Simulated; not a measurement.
## Single-point calculation, with input and output: C$_{3}$H$_{9}$B

- system: C$_{3}$H$_{9}$B
- method: RKS CAM-B3LYP-D4/def2-TZVPP

The geometry comes from this level: PBE0-D4/def2-TZVP.

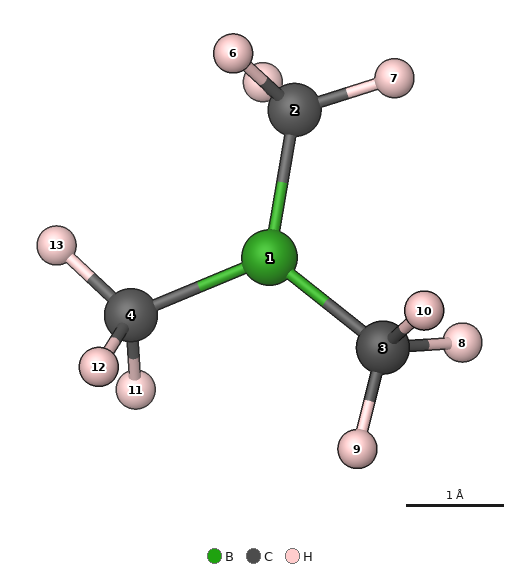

*The structure (ball-and-stick view, seen at a tilt; atoms are numbered from 1 in the order of the input).*

Bond lengths as drawn: B–C 1.57 Å and C–H 1.09 to 1.10 Å.

Results in brief

- outcome: converged
- total energy: −3933.9861 eV
- mean-field energy: −3933.8186 eV
- dispersion energy: −0.1675 eV
- SCF solution under orbital rotations: stable
- hardware: 4 CPU threads, shared host
- wall time: 1.8 s (CPU time 6 s)
- peak memory: 1.2 GiB

Input
```yaml
crystal:
  periodic: [false, false, false]
  atoms:
    - {symbol: B, position_ang: [-0.440447, -1.233895, 0.017556]}
    - {symbol: C, position_ang: [0.721971, -1.832293, 0.884742]}
    - {symbol: C, position_ang: [-0.397806, -1.360270, -1.545643]}
    - {symbol: C, position_ang: [-1.645396, -0.509388, 0.713555]}
    - {symbol: H, position_ang: [1.132505, -1.063350, 1.550480]}
    - {symbol: H, position_ang: [0.311715, -2.594325, 1.560192]}
    - {symbol: H, position_ang: [1.543997, -2.281184, 0.323312]}
    - {symbol: H, position_ang: [0.524672, -0.906386, -1.928986]}
    - {symbol: H, position_ang: [-1.245010, -0.920558, -2.076021]}
    - {symbol: H, position_ang: [-0.324686, -2.418233, -1.827896]}
    - {symbol: H, position_ang: [-1.689651, 0.530472, 0.363994]}
    - {symbol: H, position_ang: [-2.594454, -0.952327, 0.388049]}
    - {symbol: H, position_ang: [-1.621095, -0.500648, 1.805227]}
basis:
  gaussian: {orbitals: def2-TZVPP}
hamiltonian: {xc: {name: CAM-B3LYP}, dispersion: d4}
```

Run as:
```bash
dft run in.yaml --threads 4 --pin off --events-out ev --progress --plain --max-ram 66560MiB --backend cpu
```

The program's output
```
Functional definition: CAM-B3LYP
  name "CAM-B3LYP"
  cite "Yanai, Tew & Handy, Chem. Phys. Lett. 393, 51 (2004) doi:10.1016/j.cplett.2004.06.011"
  cite "Iikura, Tsuneda, Yanai & Hirao, J. Chem. Phys. 115, 3540 (2001) doi:10.1063/1.1383587"
  cite "Becke, Phys. Rev. A 38, 3098 (1988) doi:10.1103/PhysRevA.38.3098"
  cite "Lee, Yang & Parr, Phys. Rev. B 37, 785 (1988) doi:10.1103/PhysRevB.37.785"
  cite "Vosko, Wilk & Nusair, Can. J. Phys. 58, 1200 (1980) doi:10.1139/p80-159"
  parameter alpha = 0.19
  parameter beta = 0.46
  parameter omega = 0.33/bohr
  parameter ac = 0.81
  # Exact exchange under (alpha + beta erf(omega r))/r, Becke's under what is left of 1/r.
  exchange = (1 - alpha - beta)*b88_x + beta*b88_x_sr(omega) + alpha*exact_x + beta*exact_x_lr(omega)
  correlation = (1 - ac)*vwn5_c + ac*lyp_c
1240 factors; their error is unknown
357 factors; integrals over basis functions are off by at most 9.7e-6 eV
mean field evaluation 1: about -3923.9024 eV, gradient 6.7e1 eV
mean field evaluation 2: about -3926.2110 eV, gradient 5.6e1 eV
mean field evaluation 4: about -3933.8370 eV, gradient 1.1e0 eV
mean field evaluation 8: about -3933.8181 eV, gradient 5.5e-1 eV
mean field -3933.81849219 eV, -144.5651631501 hartree, gradient 5.8e-5 eV, S^2 0.000000; 0 other end points of the search recorded, 0 dependent functions left out
reference -3933.81863719 eV, -144.5651684788 hartree; 16, 16 occupied and 234, 234 virtual orbitals, 1240 factors
Total energy: -3933.98611678 eV, -144.5713232401 hartree
```

Hardware used: 4 threads of AMD EPYC 7R13. The machine was shared, and the program was a development build.
